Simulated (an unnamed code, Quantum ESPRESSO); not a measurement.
# Lattice dynamics of BP (F-43m) in two programs, part 4 of 4

How does BP (F-43m) vibrate, and is this structure a minimum?

Quantum ESPRESSO 7.5; DFT LDA, scalar-relativistic, plane waves, PseudoDojo norm-conserving pseudopotentials.

So far. Step 11 (The LO-TO splitting (1 0 0)): The field moves one mode, from 822 to 829 cm⁻¹; the others stay. Step 13 (A changed mass): The top of the path falls from 829 to 657 cm⁻¹, a ratio of 0.79; a mode of that atom alone would give 0.71.

### 14. The same in the unnamed code

The same cell goes through another code, with its own cutoff. It uses its own PAW datasets, so the potentials differ. Its k mesh is centred on Γ.

This step: DFT LDA, scalar-relativistic, plane waves, PAW (unnamed code).

input.yaml

```yaml
crystal:
  lattice:
    - [-2.243490855, 0.0, 2.243490855]
    - [0.0, 2.243490855, 2.243490855]
    - [-2.243490855, 2.243490855, 0.0]
  atoms:
    - { symbol: B, position: [0.0, 0.0, 0.0] }
    - { symbol: P, position: [0.25, 0.25, 0.25] }
kpoints:
  mp_grid: { grid: [8, 8, 8] }
hamiltonian:
  xc: lda
scf:
  occupations: { method: fixed }
output:
  eigenvalues: true
phonons:
  method: dfpt
  dielectric: true
  rigid_motions: translations
  qmesh: [4, 4, 4]
  temperatures: { t_max: 1000, t_step: 50 }
  qpath:
    path:
      - [[0.0, 0.0, 0.0], [0.0, 0.5, 0.5], [0.0, 0.625, 0.375]]
      - [[-0.375, 0.375, 0.0], [0.0, 0.0, 0.0], [0.0, 0.5, 0.0], [-0.25, 0.5, 0.25], [0.0, 0.5, 0.5]]
    npoints: 12
```

Command:

```sh
$ dft run input.yaml --threads 2 --pin off --max-ram 4096MiB --backend cpu --events-out ev --progress --plain --runs-dir out
```

Numbers of over 12 decimals in the logs are rounded to 6 here.

The log of the run:

```text
Warning: phonons: the dynamical matrix that this run interpolates holds no multipole term above the dipole-dipole one, and a site of this crystal is no centre of inversion, so its interpolated transverse optical and acoustic branches and sound speeds can stay off near Gamma, and the density of states and the thermodynamics with them. What a run solves at a wave vector of phonons.qpoints, Gamma apart, where the deck admits one, is free of this, and under fd what a larger phonons.supercell samples
Engine: dft, aarch64-unknown-linux-gnu
Pseudopotentials: kind: paw
Pseudopotential: B, paw, valence charge 3, recommended cutoff 420 eV (normal), B.paw
Pseudopotential: P, paw, valence charge 5, recommended cutoff 420 eV (normal), P.paw
Functional definition: SPW92
  exchange = slater_x
  correlation = pw_c
Crystal: 2 atoms, lattice volume = 22.584 Å³
Basis set: ecut = 420 eV, 459 PW (Γ), exchange–correlation on 48×48×48 points (8 copies of the dense FFT grid, shifted against one another)
Bands: 8, of which v1, the nominal top of the filled ones, is band 4 counted from 1 (3 counted from 0)
Symmetry: 24 space group operations
k-points: 95 of 512 (irreducible under 4 space group operations, time reversal used)
Non-local potential: B, projectors of the file, l = 0: 2, l = 1: 2, l = 2: 1
Non-local potential: P, projectors of the file, l = 0: 2, l = 1: 2, l = 2: 2
PAW form: soft (Blöchl's): semilocal exchange-correlation on the pseudo side does not see the compensation charge
PAW frozen core: B, regenerated for the run's functional, and the local potential with it (the file was generated under x = pbe(κ = 0.804, μ = 0.219515), c = pbe(β = 0.066725))
PAW frozen core: P, regenerated for the run's functional, and the local potential with it (the file was generated under x = pbe(κ = 0.804, μ = 0.219515), c = pbe(β = 0.066725))
PAW one-centre angular grid: B, 110 points (default); XC on 64 Gauss nodes
PAW one-centre angular grid: P, 110 points (default); XC on 64 Gauss nodes
Initial density: superposition of atomic densities (neutral atoms: chi_scale 0, normalization atom), corrected by the library's trained network
Initial wavefunctions: pseudopotential atomic-orbital guess
Functional: x = slater, c = lda
SCF iter   1: F=—  HF=-876.636706 eV  |F-HF|=—  |Δ(HF+E_count)|=         —  Δρ=5.34e-3  dr2=4.95e-3  ethr=1.77e-3  ⟨swp⟩=5.1  Hψ=5575  notcnv=0  defer=182
preconditioner: auto → none  [insulator: Δε(μ)=1.172 eV  Ē_g=12.960 eV  n_scr=0 (ndim 8)  ℏωp=22.1 eV  f_vac=0.000  ε∞_Penn≈3.9]
SCF iter   2: F=—  HF=-876.635817 eV  |F-HF|=—  |Δ(HF+E_count)|=   8.89e-4  Δρ=2.39e-3  dr2=7.85e-4  ethr=6.18e-5  ⟨swp⟩=2.5  Hψ=1880  notcnv=0  defer=179
SCF iter   3: F=—  HF=-876.635638 eV  |F-HF|=—  |Δ(HF+E_count)|=   1.78e-4  Δρ=1.06e-3  dr2=1.19e-4  ethr=9.81e-6  ⟨swp⟩=3.0  Hψ=1273  notcnv=0  defer=179
SCF iter   4: F=—  HF=-876.635625 eV  |F-HF|=—  |Δ(HF+E_count)|=   1.34e-5  Δρ=4.70e-4  dr2=2.49e-5  ethr=1.49e-6  ⟨swp⟩=1.0  Hψ=760  notcnv=0  defer=168
SCF iter   5: F=—  HF=-876.635621 eV  |F-HF|=—  |Δ(HF+E_count)|=   4.33e-6  Δρ=1.10e-4  dr2=1.72e-6  ethr=3.11e-7  ⟨swp⟩=1.0  Hψ=760  notcnv=0  defer=158
SCF iter   6: F=—  HF=-876.635620 eV  |F-HF|=—  |Δ(HF+E_count)|=   3.30e-7  Δρ=1.57e-5  dr2=5.99e-8  ethr=2.15e-8  ⟨swp⟩=2.0  Hψ=1113  notcnv=0  defer=147
SCF iter   7: F=—  HF=-876.635621 eV  |F-HF|=—  |Δ(HF+E_count)|=   3.01e-7  Δρ=1.17e-6  dr2=2.17e-10  ethr=7.48e-10  ⟨swp⟩=2.3  Hψ=1138  notcnv=0  defer=154
SCF iter   8: F=-876.635621 eV  HF=-876.635621 eV  |F-HF|=5.46e-12  |Δ(HF+E_count)|=  5.85e-11  Δρ=1.72e-7  dr2=7.27e-12  ethr=1.25e-12  ⟨swp⟩=10.9  Hψ=5282  notcnv=0
SCF 1 converged in 8 iterations: F = -876.635621 eV  dr2 = 7.27e-12
  greatest PAW one-centre occupation: 0.772 electrons in one spin orbital (limit 2), on the P atom at site 1 (counted from 0), in its partial waves of l = 0
NSCF: frozen V_eff on 13 k-points
DFPT response loops at Γ: preconditioner auto → none (the input reference at scf.mixing.eps_inf says where Resta's filter doesn't serve); β = 0.50; Broyden in place of MSR1
── the response to a field inside a basis, on 8×8×8 k-points: an SCF that follows is theirs, and a resumed run solves both again ──
Bands: 5, of which v1, the nominal top of the filled ones, is band 4 counted from 1 (3 counted from 0)
k-points: 60 of 512 (irreducible under 6 space group operations, time reversal used)
Initial density: handed on by an earlier stage of this run
Initial wavefunctions: pseudopotential atomic-orbital guess (no wavefunctions were taken with the density)
Eigensolver: Dense (60 Hₖ)
SCF iter   1: F=—  HF=-876.638711 eV  |F-HF|=—  |Δ(HF+E_count)|=         —  Δρ=2.13e-4  dr2=2.29e-6  ethr=1.00e-1
preconditioner: auto → none  [insulator: Δε(μ)=1.485 eV  Ē_g=9.959 eV  n_scr=0 (ndim 8)  ℏωp=22.1 eV  f_vac=0.000  ε∞_Penn≈5.9]
SCF iter   2: F=—  HF=-876.638712 eV  |F-HF|=—  |Δ(HF+E_count)|=   8.56e-7  Δρ=1.04e-4  dr2=3.98e-7  ethr=2.87e-8
SCF iter   3: F=-876.638712 eV  HF=-876.638712 eV  |F-HF|=4.79e-10  |Δ(HF+E_count)|=   3.94e-7  Δρ=1.47e-5  dr2=1.51e-8  ethr=4.97e-9
SCF 1 converged in 3 iterations: F = -876.638712 eV  dr2 = 1.51e-8
DFPT response loops at Γ: mixed as the last ones told, above
WARN: field response: ε∞ stands inside a basis, on 8×8×8 points; the force constants stand on the 8×8×8 k-mesh, whose period is 12.08 times the interband length at k = (0.0000, 0.0000, 0.0000), direct gap 3.430 eV, under 14: take them and everything formed from them as unconverged, and compare with a denser kpoints.mp_grid
NSCF: frozen V_eff on 29 k-points
NSCF: frozen V_eff on 576 k-points
DFPT response loops at q = (0, 0, 0.25) (fractional): mixed as the last ones told, above
NSCF: frozen V_eff on 300 k-points
DFPT response loops at q = (0, 0, -0.5) (fractional): preconditioner auto → Resta (q_TF=auto, 2.295 Å⁻¹)  ε∞=7.1 (no band partly filled); β = 1.00, the filter's whole step (`scf.mixing.beta` (0.50) is not read by the response loops at its default; to damp them type it under 1.00, their step now; it binds the ground state too); Broyden in place of MSR1
NSCF: frozen V_eff on 328 k-points
DFPT response loops at q = (0, 0.25, 0.25) (fractional): preconditioner auto → none (the input reference at scf.mixing.eps_inf says where Resta's filter doesn't serve); β = 0.50; Broyden in place of MSR1
NSCF: frozen V_eff on 1024 k-points
DFPT response loops at q = (0, 0.25, -0.5) (fractional): mixed as the last ones told, above
NSCF: frozen V_eff on 576 k-points
DFPT response loops at q = (0, 0.25, -0.25) (fractional): mixed as the last ones told, above
NSCF: frozen V_eff on 190 k-points
DFPT response loops at q = (0, -0.5, -0.5) (fractional): preconditioner auto → Resta (q_TF=auto, 2.295 Å⁻¹)  ε∞=7.1 (no band partly filled); β = 1.00, the filter's whole step (`scf.mixing.beta` (0.50) is not read by the response loops at its default; to damp them type it under 1.00, their step now; it binds the ground state too); Broyden in place of MSR1
NSCF: frozen V_eff on 328 k-points
DFPT response loops at q = (0.25, -0.5, -0.25) (fractional): preconditioner auto → none (the input reference at scf.mixing.eps_inf says where Resta's filter doesn't serve); β = 0.50; Broyden in place of MSR1
SCF converged after 8 iterations
Free energy (F): -876.635621 eV
Harris-Foulkes:  -876.635621 eV  (|F-HF|=5.46e-12)
Internal energy: -876.635621 eV  (E = F + TS)
E sigma→0 (E₀):  -876.635621 eV
Fermi energy:    9.522059 eV
--- Per-component energies (eV) ---
  E_band       = 23.430408
  E_kinetic    = 123.772572
  E_local      = -67.748258  (includes V_loc(G=0)·N_el)
  E_nonlocal   = 47.131174
  E_hartree    = 16.559809
  E_xc         = -94.999654
  E_vxc        = -101.310764  (∫ρ·V_xc dr)
  E_paw        = -612.776809  (= ΣΔE_a)
  E_vpaw       = -11.533934  (= ΣTr[D̂ρ^β])
  E_aug_tail   = -0.000000  (compensation charges beyond the density's cutoff)
  E_ewald      = -288.737640
  E_core_change = 0.163186  (= ΣΔE_core)
  E_smearing   = -0.000000  (= −TS)
  E_closure    = 0.000000  (closes the sum)
  Σ components = -876.635621   (vs F -876.635621, Δ=0.00e0)
--- Band table (eV; the first three rows and the last of 95) ---
  k-point 0: bands = ["-6.1756", "9.5221", "9.5221", "9.5221", "12.9525", "12.9525", "12.9525", "17.3944"]
  k-point 1: bands = ["-5.8872", "7.6467", "9.0844", "9.0844", "13.5185", "13.5557", "13.5557", "18.1042"]
  k-point 2: bands = ["-5.0395", "4.5986", "8.3830", "8.3830", "13.6563", "14.3194", "14.3194", "19.3115"]
  k-point 94: bands = ["-1.1721", "0.8617", "5.2957", "5.2957", "10.7623", "11.0442", "21.7730", "21.7730"]
--- Phonons (Γ-DFPT): 2 representative perturbations + reference, on 95 of 512 k-points (Σ response iterations 6) ---
  k mesh reduced under 4 symmetry operations, with k and −k counted as one. Each operation leaves every solved perturbation unchanged. A smaller set is not considered because the run solves the response to a homogeneous field
  ASR residual: 1.141e-4 → 0.000e0 eV/Å²; symmetrization residual: 7.814e-8 eV/Å²
  ASR residual per site (eV/Å²): 8.82e-6 1.14e-4
  Γ frequencies (cm⁻¹): 0.00 0.00 0.00 822.90 822.90 822.90
  ε∞ (high-frequency dielectric tensor):
        9.179057     0.000000     0.000000
        0.000000     9.179057     0.000000
        0.000000     0.000000     9.179057
  ε⁰ (static dielectric tensor: ions relaxed, cell fixed):
        9.347302     0.000000     0.000000
        0.000000     9.347302    -0.000000
        0.000000    -0.000000     9.347302
  ε⁰ − ε∞ (ionic part):
        0.168245     0.000000     0.000000
        0.000000     0.168245    -0.000000
        0.000000    -0.000000     0.168245
  softest optical mode at Γ: 822.90 cm⁻¹; the repairs (sum rule, projections) moved no ω² at Γ by more than (1.01 cm⁻¹)²
  Born effective charges Z* (e; rows j = field, columns β = displacement):
    site 0:
        -0.64732   -0.00000   -0.00000
        -0.00000   -0.64732    0.00000
         0.00000    0.00000   -0.64732
    site 1:
         0.64732    0.00000    0.00000
         0.00000    0.64732   -0.00000
        -0.00000   -0.00000    0.64732
  Z* charge neutrality: 1.435e-4 e pre-enforcement
  solved inside a basis spanned on kpoints, on 8×8×8 k-points, its susceptibility summed on 12×12×12: ε∞ is read to err by 3.0e-2, Z* by 5.5e-3 e (field_mesh: kpoints solves on kpoints); Z* is corrected for what the basis lacks
  optical modes at Γ without the LO–TO term, one row a degenerate level:
      ω (cm⁻¹)  modes    IR ((D/Å)²/amu)
        822.90      3             3.6191
  optical modes at Γ + LO–TO along q̂ = [1.0000, 0.0000, 0.0000]:
      ω (cm⁻¹)  modes    IR ((D/Å)²/amu)
        822.90      2             2.4128
        830.41      1             1.2064
  optical modes at Γ + LO–TO along q̂ = [0.0000, 1.0000, 0.0000]:
      ω (cm⁻¹)  modes    IR ((D/Å)²/amu)
        822.90      2             2.4128
        830.41      1             1.2064
  optical modes at Γ + LO–TO along q̂ = [0.0000, 0.0000, 1.0000]:
      ω (cm⁻¹)  modes    IR ((D/Å)²/amu)
        822.90      2             2.4128
        830.41      1             1.2064
--- Phonons (arbitrary-q DFPT): 8 irreducible q on the 4×4×4 mesh ---
  q = [0.0000, 0.0000, 0.0000] (star 1, of the zone-centre solve; hermiticity 7.83e-9, symmetrization 7.12e-16): -0.00 0.00 0.00 822.90 822.90 822.90
  q = [0.0000, 0.0000, 0.2500] (star 8, 2 solved perturbations on 288 of 512 k-point pairs; hermiticity 6.73e-9, symmetrization 2.61e-15): 178.34 178.34 352.91 796.74 796.74 812.39
  q = [0.0000, 0.0000, -0.5000] (star 4, 2 solved perturbations on 150 of 512 k-point pairs; hermiticity 3.95e-9, symmetrization 1.49e-15): 222.57 222.57 518.87 777.18 784.49 784.49
  q = [0.0000, 0.2500, 0.2500] (star 6, 4 solved perturbations in 528 linear systems a pass and spin channel, the states on 164 of 512 k-point pairs; hermiticity 1.61e-8, symmetrization 1.32e-15): 240.36 240.36 368.94 767.73 767.73 825.64
  q = [0.0000, 0.2500, -0.5000] (star 24, 4 solved perturbations in 1600 linear systems a pass and spin channel, the states on 512 of 512 k-point pairs; hermiticity 8.80e-9, symmetrization 3.11e-15): 283.44 367.49 466.07 720.41 748.75 807.17
  q = [0.0000, 0.2500, -0.2500] (star 12, 4 solved perturbations in 904 linear systems a pass and spin channel, the states on 288 of 512 k-point pairs; hermiticity 1.72e-8, symmetrization 6.28e-15): 262.07 357.88 419.60 732.24 760.33 809.16
  q = [0.0000, -0.5000, -0.5000] (star 3, 4 solved perturbations in 308 linear systems a pass and spin channel, the states on 95 of 512 k-point pairs; hermiticity 9.86e-9, symmetrization 2.59e-15): 311.11 311.11 537.82 731.47 731.47 805.84
  q = [0.2500, -0.5000, -0.2500] (star 6, 4 solved perturbations in 502 linear systems a pass and spin channel, the states on 164 of 512 k-point pairs; hermiticity 1.03e-8, symmetrization 2.04e-15): 370.00 416.87 445.50 686.29 731.45 803.51
  sum rule: each row above includes the acoustic sum rule's correction from the zone centre's row sums; it moved no ω² by more than (1.00 cm⁻¹)²
  mesh force constants: q→R imaginary residual 1.37e-18; ASR residual 1.141e-4 → 0.000e0 eV/Å²; symmetrization residual 1.066e-14 eV/Å²
  interpolated dispersion: 75 rows × 6 modes
  density of states and harmonic sums: on the 24×24×24 q-mesh, interpolated from the force constants of a 4×4×4 supercell (with the dipole–dipole term)
  largest difference from the sums on the solved wave vectors: F 7.47e-3 eV, S 1.15e-5 and C_V 4.02e-6 eV/K
  zero-point energy: 0.206069 eV/cell   skipped modes (ω ≤ 0): 3   left out of the sums: 3.62e-5 of the cell's modes: C_V's classical limit lies that fraction below 3 k_B per atom; for a crystal, a wire or a layer, F and S can be off by more, and a phonons.interpolated_qmesh denser along its periods is the remedy for the sampling
```

Run time: 49 s. Hardware: 2 threads of Arm Neoverse V1, shared host; peak memory 0.52 GiB; 89 s of CPU time.

Numbers from this step:

| Quantity | Value |
| --- | --- |
| gap on the k-mesh | 1.182 eV |
| sum-rule residual before enforcement | 1.14e-4 eV/Å² |
| miss of the charge sum rule | 1.44e-4 e |
| estimated error of the dielectric tensor | 0.02997 |
| estimated error of the Born charges | 0.005509 e |
| mean frequency | 554 cm⁻¹ |
| Debye temperature (second moment) | 1112 K |
| logarithmic mean frequency | 498.5 cm⁻¹ |
| highest optical zone-centre mode (no LO-TO term) | 822.9 cm⁻¹ |
| lowest optical zone-centre mode | 822.9 cm⁻¹ |
| mean high-frequency dielectric constant | 9.179 |
| largest Born charge in size (third of the trace) | 0.6473 e |
| mean static dielectric constant | 9.347 |
| highest mode moved by the LO-TO term | 830.4 cm⁻¹ |

Transverse modes. Infrared lines, with heights relative to the strongest:

```
position (cm⁻¹)  label  IR intensity ((D/Å)²/amu), degenerate modes summed, relative
            823     T2                                                           100
```

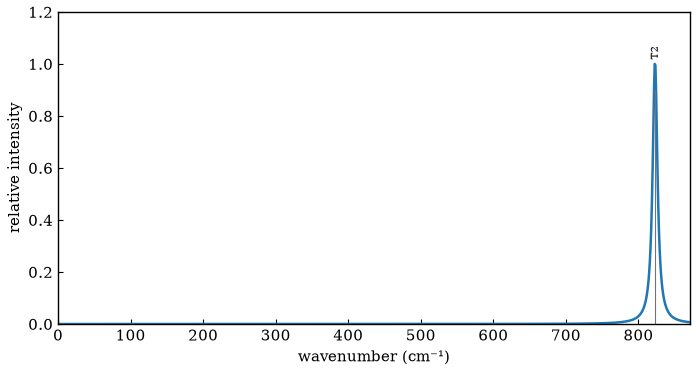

The infrared spectrum, broadened with Lorentzians of width 8 cm⁻¹; bars mark the lines.

The log warns that the force constants on this k mesh are to be taken as unconverged.

### 15. Side by side: QE PseudoDojo and the unnamed code, PAW

Worked out from the results:

| Quantity | Value |
| --- | --- |
| root-mean-square difference | 1.24 cm⁻¹ |
| largest difference | 2.18 cm⁻¹ |
| root-mean-square difference on the path | 1.2 cm⁻¹ |
| largest difference on the path | 2.2 cm⁻¹ |

The 12 of 45 modes that differ most. Frequencies side by side:

```
q (reciprocal lattice)  mode  QE PseudoDojo (cm⁻¹)  unnamed, PAW (cm⁻¹)
              0 0 -0.5     5                 782.9               784.5
              0 0 -0.5     6                 782.9               784.5
           0 0.25 0.25     6                 824.1               825.6
           0 0.25 -0.5     4                 718.6               720.4
           0 0.25 -0.5     5                 747.1               748.8
          0 0.25 -0.25     4                 730.6               732.2
          0 0.25 -0.25     5                 758.8               760.3
           0 -0.5 -0.5     4                 729.8               731.5
           0 -0.5 -0.5     5                 729.8               731.5
           0 -0.5 -0.5     6                 804.3               805.8
       0.25 -0.5 -0.25     4                 684.1               686.3
       0.25 -0.5 -0.25     5                 729.7               731.5
```

The two runs side by side. Further quantities:

```
                                                                               quantity  QE PseudoDojo  unnamed, PAW
                                                                                mean ε∞          9.461        9.179
largest Born charge in size (e; the first before, the second after the charge sum rule)          0.677        0.647
```

The interpolated bands of the two lie on top of each other.

At the solved wavevectors the largest difference (acoustic modes at Γ apart) is 0.3 % of the highest mode; the largest Born charge differs by 4.6 %.

### 16. Results

```json
{
  "space group after relaxation": "F-43m",
  "volume per atom": "11.3 Å³",
  "gap on the k-mesh": "1.20 eV",
  "highest optical zone-centre mode (no LO-TO term)": "821.6 cm⁻¹",
  "highest mode moved by the LO-TO term (probably not converged in the k mesh)": "828.7 cm⁻¹",
  "mean high-frequency dielectric constant (probably not converged in the k mesh)": "9.46",
  "largest Born charge in size (third of the trace) (probably not converged in the k mesh)": "0.677 e",
  "mean static dielectric constant (probably not converged in the k mesh)": "9.63",
  "q mesh": "4×4×4",
  "lowest mode on the q mesh (acoustic ones at the zone centre apart)": "178.8 cm⁻¹",
  "zero-point energy per atom": "102.8 meV",
  "heat capacity at 300 K": "14.5 J/(mol atoms K)",
  "vibrational entropy at 300 K": "9.86 J/(mol atoms K)",
  "imaginary modes on the q mesh": "none",
  "largest difference from the unnamed code, PAW": "2.18 cm⁻¹"
}
```

BP (F-43m) is dynamically stable on the 4×4×4 mesh; its spectrum reaches 829 cm⁻¹. At the LDA level the optical modes of BP (F-43m) at the zone centre (no LO-TO term) lie at 822 cm⁻¹. Along the directions run, the highest mode that the macroscopic field moves lies at 829 cm⁻¹. Lattice motion raises the mean dielectric constant from 9.461 to 9.626. The Born charges miss their sum rule by 0.073 e, a sign that the k mesh or the cutoff is short for the field response. ε∞, the Born charges and what follows from them are probably not converged in the k mesh. The Lyddane-Sachs-Teller relation holds: (ωLO/ωTO)² is 1.02 and ε₀/ε∞ is 1.02. QE PseudoDojo and the unnamed code, PAW differ by 1.2 cm⁻¹ in the root mean square and by 2.2 cm⁻¹ at most, 0.3 % of the highest mode compared (acoustic modes at Γ left out; ph.x's values are those before the sum rule); the two use different potentials, and the cell was not relaxed for the second set. These are harmonic frequencies at zero temperature: anharmonic shifts and linewidths and thermal expansion are left out. The unnamed code's log warns that force constants on this k mesh are to be taken as unconverged, an error that the frequencies of both programs share.

Calculation against experiment:

| quantity | measured | LDA PseudoDojo norm-conserving, Quantum ESPRESSO |
| --- | --- | --- |
| lattice constant a (Å) | 4.5383 | 4.487 (-1.1 %) |
| Raman mode, TO at Gamma (T2), ambient … (cm⁻¹) | 794 | 822 (+3.5 %) |

Measured values from arxiv:1906.04101 (2019) and arxiv:1505.05714 (2015).

Verdict: The lattice constant a is off by -1.1 %: fair agreement. The Raman mode is off by +3.5 %: fair agreement. The grades are ours: good and fair within 0.7 and 1.5 % for the lattice constant a and 3 and 7 % for the Raman mode. For lattice constants and Raman mode the calculation has a static lattice, without zero-point motion or thermal expansion (measured at up to 300 K). Limits of convergence are named above.

[Host names and launcher messages were left out of these logs when they were recorded.]

[Logs are printed without paths, hosts, clocks, repeated set-up lines and the standing remarks that a program may print on its own settings, such as how far it seeks lower states.]

[Hosts, paths, dates, database ids (printed as entryN), source tags and the programs' standing remarks are cut or masked in the printed files.]
